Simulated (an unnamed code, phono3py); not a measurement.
# Lattice thermal conductivity of SrCl₂ from first principles

SrCl₂ (space group Fm3̄m, No. 225); a = 6.995 Å. r²SCAN force constants from the unnamed code, conductivity by phono3py, at the computed lattice constants; third-order terms from a 2 × 2 × 2 supercell, between atoms up to 3.6 Å apart, 15 × 15 × 15 phonon wavevectors.

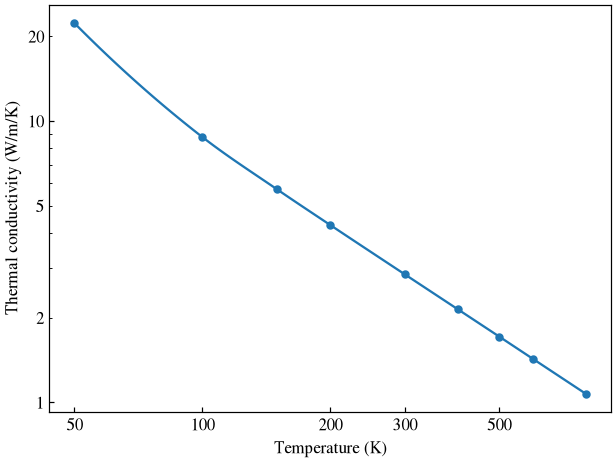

At 300 K the lattice conducts 2.8 W/m/K. From 300 K up the conductivity falls as T to the power −1.00, close to the 1/T that scattering between three phonons gives. Three-phonon scattering and scattering by natural isotopes are included in the relaxation-time approximation, which counts normal processes as resistive and so tends to lie low. Four-phonon processes, which would lower the values, aren't included, nor are surfaces and defects, which limit real samples at low temperature.

What the underlying runs cost (r2SCAN, SrCl2, 3 atoms in the unit cell, third-order supercell 2×2×2, dense mesh 15×15×15), all on 4 threads of Arm Neoverse V1, shared host:

| program | run | k-mesh | cutoff | q-mesh | supercell | wall time |
| --- | --- | --- | --- | --- | --- | --- |
| unnamed code | finite-displacement phonons and thermal conductivity | 4×4×4 | 500 eV | 4×4×4 | – | 28 min |
| phono3py | three-phonon scattering from given force constants | – | – | – | 4×4×4 | 11 s |
